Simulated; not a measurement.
## Geometry relaxation of Eu$_{2}$BBrN$_{2}$ (part 1 of 4)

- system: Eu$_{2}$BBrN$_{2}$ (R-3m, 6 atoms in the cell)
- method: DFT, PBE, plane waves, PAW, spin-polarised

The structure derives from a Materials Project entry. Figures and captions count atoms from 1; the log counts them from 0 in places.

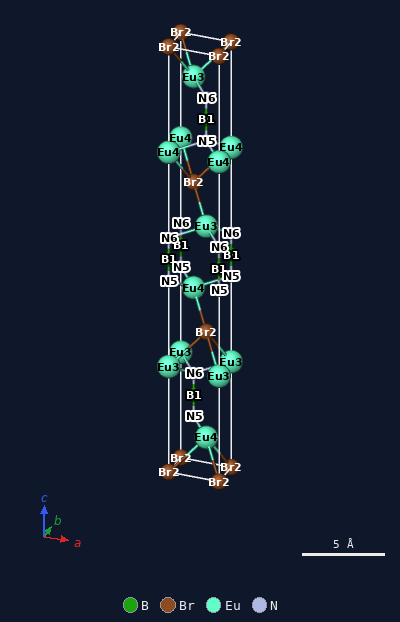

**Figure 1.** The input geometry (ball-and-stick view of the cell 3 times as large as that of the calculation, set on its symmetry axes, seen slightly off an axis; atoms are numbered from 1 in the order of the input). An atom can appear more than once, as a periodic image.

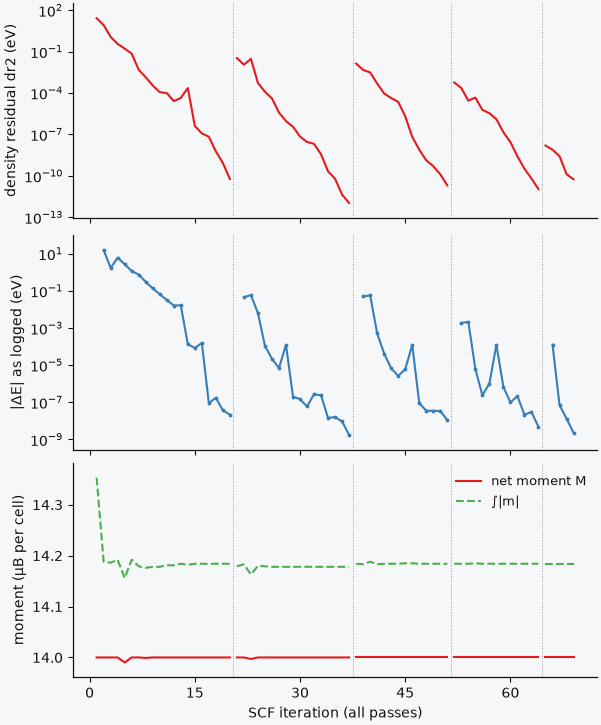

**Figure 2.** Convergence of the self-consistent field: density residual dr2, size of the energy change and magnetic moment against the SCF iteration. The dotted lines part the SCF passes of the relaxation: geometry steps, rejected trials and re-solves on a re-selected basis. The 5 passes take 5 to 20 iterations each, 69 in all. The net moment stays at 14.0 μB per cell.

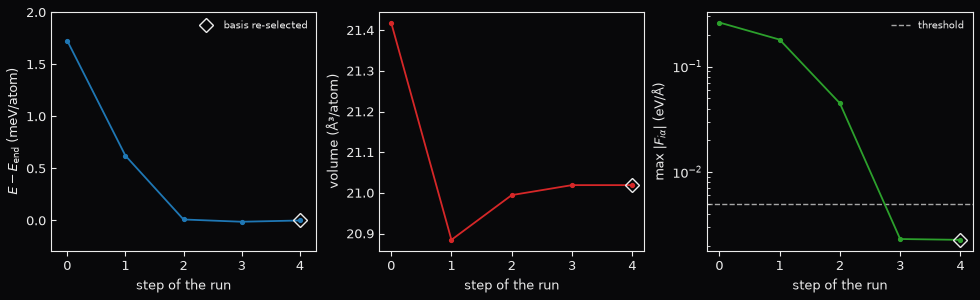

**Figure 3.** Progress of the relaxation, step by step (the first geometry is step 0 here and step 1 in the log).

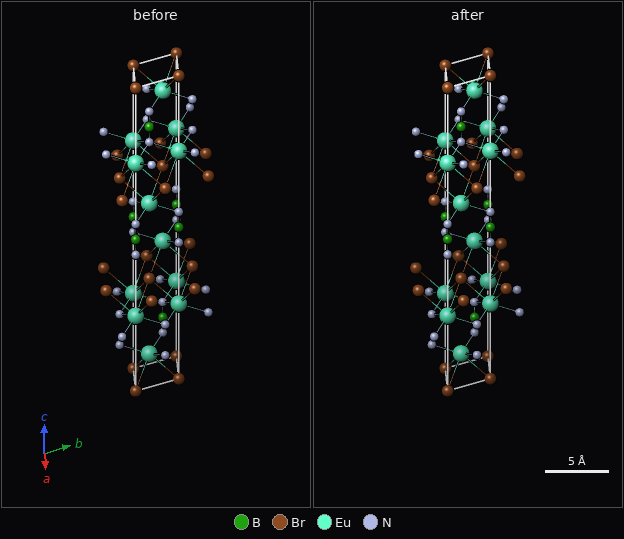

**Figure 4.** Before (left) and after (right) the relaxation, at one scale (ball-and-stick view of the cell 3 times as large as that of the calculation, set on its symmetry axes, with bonded neighbours outside it, seen at an oblique angle). The largest moves relative to the cell, 0.007 Å, are those of N5 and N6. By element the largest moves are N 0.007 Å, Eu 0.003 Å. B and Br stay in place. The drawn cell changes as follows: a = b 4.073 → 4.035 Å (−0.9 %), c 26.835 → 26.838 Å (0.0 %); the volume changes by −1.9 %. Among the contacts that change: Eu3–N6 2.493 → 2.474 Å, Br2–Eu3 3.279 → 3.265 Å, B1–N5 1.359 → 1.352 Å. The space group stays R-3m (No. 166). The energy falls by 1.7 meV per atom in 3 geometry steps. The largest force component goes from 0.26 to 0.0023 eV/Å. Pressure: −1.21 GPa at the start and 0.00 GPa at the end. A last SCF at the same geometry on a re-selected plane-wave basis shifts the energy by +0.0 meV per atom. (Atoms are counted from 1 in the order of the input.)

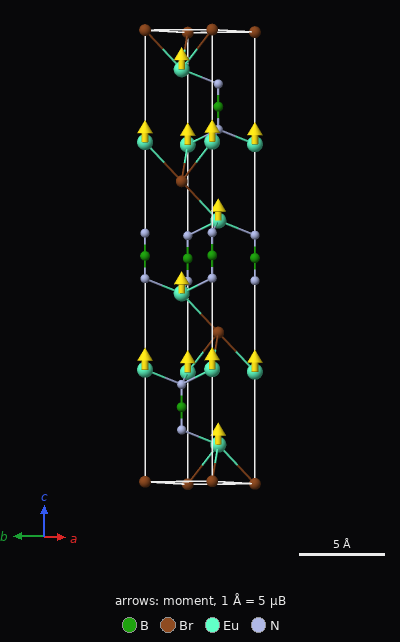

**Figure 5.** Magnetic moments of the sites as yellow arrows (ball-and-stick view of the cell 3 times as large as that of the calculation, set on its symmetry axes, seen at an oblique angle); small moments hardly show. The run is collinear, so the axis drawn is arbitrary. Site moments: Eu3, Eu4 (6.64 μB). They are counted near the atoms and needn't add up to the moment of the cell. Atoms are counted from 1 in the order of the input.

The input and output of the run follow.

Input:
```yaml
crystal:
  lattice:
    - [2.03651541, 1.17578272, 8.94500066]
    - [-2.03651541, 1.17578272, 8.94500066]
    - [0.0, -2.35156543, 8.94500066]
  atoms:
    - { symbol: B, position: [0.5, 0.5, 0.5] }
    - { symbol: Br, position: [0.0, 0.0, 0.0] }
    - { symbol: Eu, position: [0.248169, 0.248169, 0.248169], spin: 7.31 }
    - { symbol: Eu, position: [0.751831, 0.751831, 0.751831], spin: 7.31 }
    - { symbol: "N", position: [0.44936, 0.44936, 0.44936] }
    - { symbol: "N", position: [0.55064, 0.55064, 0.55064] }
basis:
  ecutwfc: "550 eV"
kpoints:
  mp_grid: { grid: [9, 9, 9] }
hamiltonian:
  xc: pbe
scf:
  occupations: { method: tetrahedron }
  lower_state_search: "off"
output:
  forces: true
  eigenvalues: true
  stress: true
magnetization:
  spin_polarized: true
relax:
  adjacent_minimum: "off"
  f_tol: 0.005
  max_steps: 80
  cell: { stress_tol: 0.05 }
```

Run as:
```bash
dft run input.yaml --threads 8 --pin off --max-ram 14336MiB --backend cpu --events-out ev --progress --plain --runs-dir out
```

Output:
```
Warning: relax: with tetrahedron occupations the Hellmann–Feynman forces and the energy need not agree along the walk (scf.occupations.method in the input reference, under Limitations); prefer a smearing scheme for the relaxation and re-run the relaxed geometry with tetrahedron occupations for the final energies/DOS
Warning: output.forces, output.stress, relax.cell or npt_langevin: where a Kohn–Sham band that disperses or a degenerate level is filled in part under the method tetrahedron, the forces or the stress that this run publishes need not agree with its energy (scf.occupations.method in the input reference, under Limitations); prefer a smearing scheme for the forces or the stress
basis.fft_grid_basis auto: the FFT boxes are laid along the combinations [[1, 0, -1], [0, 1, -1], [0, 0, 1]] of the cell's own vectors, 4.073, 4.073 and 9.249 Å long. The dense box has 32×32×72 points. Along the cell's own vectors, as sized, it would have 72×72×72, 5.06 times as many. Of the 12 symmetry operations that the crystal satisfies within crystal.symmetry.tolerance (time reversal apart; of a slab, those that keep its plane) the dense box along the cell's own vectors carries 12, and the one as laid loses 8 of those. basis.fft_grid_basis: typed keeps the cell's own vectors: state it where this run's energies or levels are differenced outside the engine with another run's, or held beside a run that keeps those vectors.
Engine: dft, x86_64-unknown-linux-gnu
Pseudopotentials: kind: paw
Pseudopotential: B, paw, valence charge 3, recommended cutoff 420 eV (normal), B.paw
Pseudopotential: Br, paw, valence charge 7, recommended cutoff 420 eV (normal), Br.paw
Pseudopotential: Eu, paw, valence charge 17, recommended cutoff 420 eV (normal), Eu.paw
Pseudopotential: N, paw, valence charge 5, recommended cutoff 420 eV (normal), N.paw
Functional definition: PBE
  parameter kappa = 0.804
  parameter beta = 0.06672455060314922
  exchange = pbe_x(kappa = kappa, mu = beta*pi^2/3)
  correlation = pbe_c(beta = beta)
Crystal: 6 atoms, lattice volume = 128.513 Å³
Basis set: ecut = 550 eV, 3773 PW (Γ), FFT grids on a1−a3, a2−a3, a3, exchange–correlation on 64×64×144 points (8 copies of the dense FFT grid, shifted against one another)
Bands: 42, of which v1, the nominal top of the filled ones, is band 27 counted from 1 (26 counted from 0)
Symmetry: 12 space group operations
Space group: R-3m (ITA 166), of the structure as read, at distance tolerance 5.0e-5 Å
Magnetic group: BNS 166.97 (UNI 1327), of the structure as read, at distance tolerance 5.0e-5 Å
k-points: 85 of 729
Non-local potential: B, projectors of the file, l = 0: 2, l = 1: 2, l = 2: 1
Non-local potential: Br, projectors of the file, l = 0: 2, l = 1: 2, l = 2: 2
Non-local potential: Eu, projectors of the file, l = 0: 3, l = 1: 2, l = 2: 2, l = 3: 3
Non-local potential: N, projectors of the file, l = 0: 2, l = 1: 2, l = 2: 1
PAW form: soft (Blöchl's): semilocal exchange-correlation on the pseudo side does not see the compensation charge
PAW one-centre angular grid: B, 110 points (default); XC on 64 Gauss nodes
PAW one-centre angular grid: Br, 110 points (default); XC on 64 Gauss nodes
PAW one-centre angular grid: Eu, 590 points (default); XC on 64 Gauss nodes
PAW one-centre angular grid: N, 110 points (default); XC on 64 Gauss nodes
Initial density: superposition of atomic densities (chi_scale 0.1, normalization cell, long waves kept (reshape's long-wave potential 0.42 eV rms))
Starting moments: Σ|m| = 14.62 μB on 2 of 6 sites
Initial wavefunctions: pseudopotential atomic-orbital guess
Functional: x = pbe(κ = 0.804, μ = 0.2195149727645171), c = pbe(β = 0.06672455060314922)
```

Timing: the run behind this (6 atoms in its input) took 50 s (wall time) on 8 threads of Intel Xeon 6975P-C (Granite Rapids), with a peak memory of 1.4 GiB. The host was shared, so the time is rough. The program was a development build.
